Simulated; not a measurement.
## Run report: Pt, single-point calculation

The run: single-point calculation of Pt (2 atoms in the cell). Method and program: DFT PBE, scalar-relativistic, plane waves, PAW, no spin polarisation.

The structure derives from a Materials Project entry. It belongs to a series of runs on one base structure; here: band edges of the strained film's bulk. Figures and captions count atoms from 1; the log counts them from 0 in places.

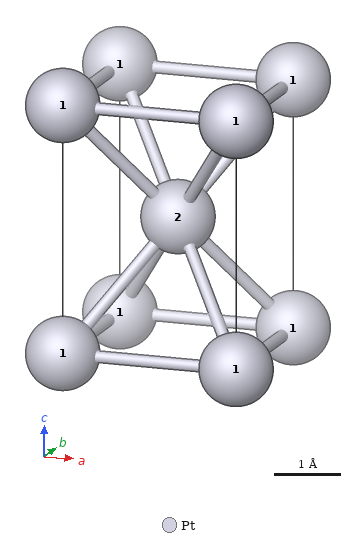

*The input geometry (ball-and-stick view of the reduced cell, seen slightly off an axis; atoms are numbered from 1 in the order of the input).*

Near neighbours in the crystal (not all of them lie inside the picture): Pt has 12 Pt at 2.74 to 2.82 Å.

**Input file**
```yaml
crystal:
  lattice:
    - [3.8679402686, 0.0, 0.000970733]
    - [0.0, 3.8679403904, 0.0]
    - [-1.93345608, 0.0, 2.0540689477]
  atoms:
    - { symbol: Pt, position: [0.0, 0.0, 0.0] }
    - { symbol: Pt, position: [0.5, 0.5, 0.0] }
basis:
  ecutwfc: 420
kpoints:
  mp_grid: { grid: [9, 9, 17] }
hamiltonian:
  xc: pbe
scf:
  occupations: { method: gaussian, width: 0.1 }
output:
  forces: true
  stress: true
  eigenvalues: true
```

Run as:
```bash
dft run input.yaml --threads 4 --pin off --max-ram 8192MiB --backend cpu --events-out ev --progress --plain --runs-dir out
```

**Output**
```
Engine: dft, aarch64-unknown-linux-gnu
Pseudopotentials: kind: paw
Pseudopotential: Pt, paw, valence charge 18, recommended cutoff 420 eV (normal), Pt.paw
Functional definition: PBE
  parameter kappa = 0.804
  parameter beta = 0.06672455060314922
  exchange = pbe_x(kappa = kappa, mu = beta*pi^2/3)
  correlation = pbe_c(beta = beta)
Crystal: 2 atoms, lattice volume = 30.738 Å³
Basis set: ecut = 420 eV, 597 PW (Γ), exchange–correlation on 54×54×40 points (8 copies of the dense FFT grid, shifted against one another)
Bands: 22, of which v1, the nominal top of the filled ones, is band 18 counted from 1 (17 counted from 0)
Symmetry: 8 space group operations
Space group: C2/m (ITA 12), of the structure as read, at distance tolerance 3.1e-5 Å
k-points: 385 of 1377
Non-local potential: Pt, projectors of the file, l = 0: 3, l = 1: 2, l = 2: 2, l = 3: 1
PAW form: soft (Blöchl's): semilocal exchange-correlation on the pseudo side does not see the compensation charge
PAW one-centre angular grid: Pt, 590 points (default); XC on 64 Gauss nodes
Initial density: superposition of atomic densities (neutral atoms: chi_scale 0, normalization atom), corrected by the library's trained network
Initial wavefunctions: pseudopotential atomic-orbital guess
Functional: x = pbe(κ = 0.804, μ = 0.2195149727645171), c = pbe(β = 0.06672455060314922)
SCF iter   1: F=—  HF=-25046.001160 eV  |F-HF|=—  |Δ(HF+E_count)|=         —  Δρ=3.49e-3  dr2=7.35e-4  ethr=1.77e-3  ⟨swp⟩=5.0  Hψ=32597  notcnv=0
preconditioner: auto → Kerker (q_TF=auto, 2.801 Å⁻¹)  [metal: Δε(μ)=0.002 eV  Ē_g=9.186 eV  σ=0.100 eV  W_gap=0.01  n_scr=14 (ndim 8)  ℏωp=30.0 eV  f_vac=0.000  D(μ)=3.77/eV (n_scr^D=48)]
SCF iter   2: F=—  HF=-25046.003466 eV  |F-HF|=—  |Δ(HF+E_count)|=   2.31e-3  Δρ=1.85e-3  dr2=2.04e-4  ethr=2.04e-6  ⟨swp⟩=2.7  Hψ=18256  notcnv=0
SCF iter   3: F=—  HF=-25046.003804 eV  |F-HF|=—  |Δ(HF+E_count)|=   3.38e-4  Δρ=1.86e-4  dr2=2.48e-6  ethr=5.65e-7  ⟨swp⟩=2.1  Hψ=12538  notcnv=0
SCF iter   4: F=—  HF=-25046.003804 eV  |F-HF|=—  |Δ(HF+E_count)|=   5.12e-8  Δρ=4.12e-5  dr2=1.62e-7  ethr=6.89e-9  ⟨swp⟩=2.3  Hψ=13544  notcnv=0
iter 5 did not close the SCF: its close was put off for the readings that it lacked (scf_convergence_deferred on its scf_iter line)
SCF iter   5: F=-25046.003804 eV  HF=-25046.003804 eV  |F-HF|=1.98e-9  |Δ(HF+E_count)|=   2.59e-7  Δρ=6.10e-6  dr2=7.40e-9  ethr=4.50e-10  ⟨swp⟩=2.0  Hψ=12213  notcnv=0
SCF iter   6: F=-25046.003804 eV  HF=-25046.003804 eV  |F-HF|=1.60e-10  |Δ(HF+E_count)|=   2.79e-9  Δρ=1.93e-6  dr2=8.99e-10  ethr=2.06e-11  ⟨swp⟩=2.0  Hψ=26642  notcnv=0
SCF 1 converged in 6 iterations: F = -25046.003804 eV  dr2 = 8.99e-10
  greatest PAW one-centre occupation: 1.000 electrons in one spin orbital (limit 2), on the Pt atom at site 1 (counted from 0), in its partial waves of l = 0
SCF converged after 6 iterations
Free energy (F): -25046.003804 eV
Harris-Foulkes:  -25046.003804 eV  (|F-HF|=1.60e-10)
Internal energy: -25045.984802 eV  (E = F + TS)
E sigma→0 (E₀):  -25045.994303 eV
Entropy (-TS):   -0.019003 eV (-9.501 meV/atom)
Fermi energy:    22.805174 eV
--- Per-component energies (eV) ---
  E_band       = -274.201490
  E_kinetic    = 1275.519031
  E_local      = -2973.461681  (includes V_loc(G=0)·N_el)
  E_nonlocal   = 399.663055
  E_hartree    = 1103.423911
  E_xc         = -523.764221
  E_vxc        = -605.967187  (∫ρ·V_xc dr)
  E_paw        = -18907.940011  (= ΣΔE_a)
  E_vpaw       = -576.802840  (= ΣTr[D̂ρ^β])
  E_aug_tail   = 0.000389  (compensation charges beyond the density's cutoff)
  E_ewald      = -5419.425275
  E_smearing   = -0.019003  (= −TS)
  E_closure    = 0.000000  (closes the sum)
  Σ components = -25046.003804   (vs F -25046.003804, Δ=0.00e0)
--- Forces (eV/Å), atoms counted from 1 ---
  atom   1  Pt     0.00000000     0.00000000     0.00000000
  atom   2  Pt     0.00000000     0.00000000    -0.00000000
  max |Σ_I F_I| component: 1.26e-29 eV/Å
--- Stress (GPa, compression-positive) ---
        7.680237       0.000000       0.025096
        0.000000       7.607253       0.000000
        0.025096       0.000000      -0.017310
  P = ⅓ Tr σ = 5.0901 GPa (50.901 kbar)
--- Band table (eV; the first three rows and the last of 385) ---
  k-point 0: bands = ["-75.6081", "-75.5639", "-30.0406", "-29.8288", "-29.7741", "-29.6287", "-29.6085", "-29.6058", "12.8012", "15.9623", "16.4099", "18.6828", "19.3927", "19.3954", "20.7870", "21.6365", "22.7601", "22.9887", "23.6271", "25.0256", "32.0527", "33.6446"]
  k-point 1: bands = ["-75.6070", "-75.5639", "-30.0337", "-29.8360", "-29.7743", "-29.6427", "-29.6131", "-29.6104", "12.9700", "16.0793", "16.5250", "18.5859", "19.4844", "19.4871", "20.6612", "21.6749", "22.1816", "22.5407", "23.6273", "25.9200", "31.6357", "33.8450"]
  k-point 2: bands = ["-75.6036", "-75.5639", "-30.0137", "-29.8564", "-29.7749", "-29.6824", "-29.6263", "-29.6235", "13.4616", "16.4033", "16.8682", "18.3183", "19.7559", "19.7586", "20.3238", "20.9187", "21.7863", "21.9637", "23.6279", "27.4345", "31.0443", "33.3214"]
  k-point 384: bands = ["-75.5793", "-75.5770", "-30.0376", "-30.0232", "-29.7275", "-29.7113", "-29.6592", "-29.6457", "15.7835", "15.9858", "18.6887", "18.7949", "19.5564", "19.5625", "20.6531", "20.6829", "22.2665", "22.6050", "23.3337", "24.3251", "29.2114", "30.3615"]
```

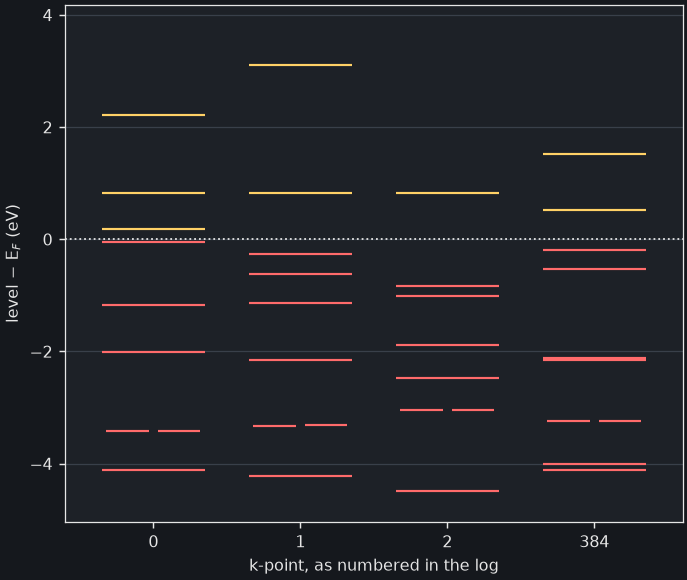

*Kohn–Sham levels near the Fermi level (dotted) at the few k-points that the log prints; levels within 0.02 eV of each other stand side by side.*

The system is metallic on the full mesh.

**Key numbers**

| quantity | value |
| --- | --- |
| outcome | converged |
| space group (tolerance 0.01 Å) | I4/mmm (139) |
| electrons treated | 36 |
| free energy | −25046.0038 eV |
| Fermi energy | 22.805 eV |
| gap on the k-point mesh | none (metallic) |
| pressure | 5.09 GPa |
| largest force (length of the vector) | under 0.001 eV/Å |
| hardware | 4 threads of Arm Neoverse V1, 24 GiB of memory available, shared host |
| wall time | 3.3 s (CPU time 12 s) |
| peak memory | 0.47 GiB |

**Remarks**

Spin–orbit coupling is left out, which matters for Pt.
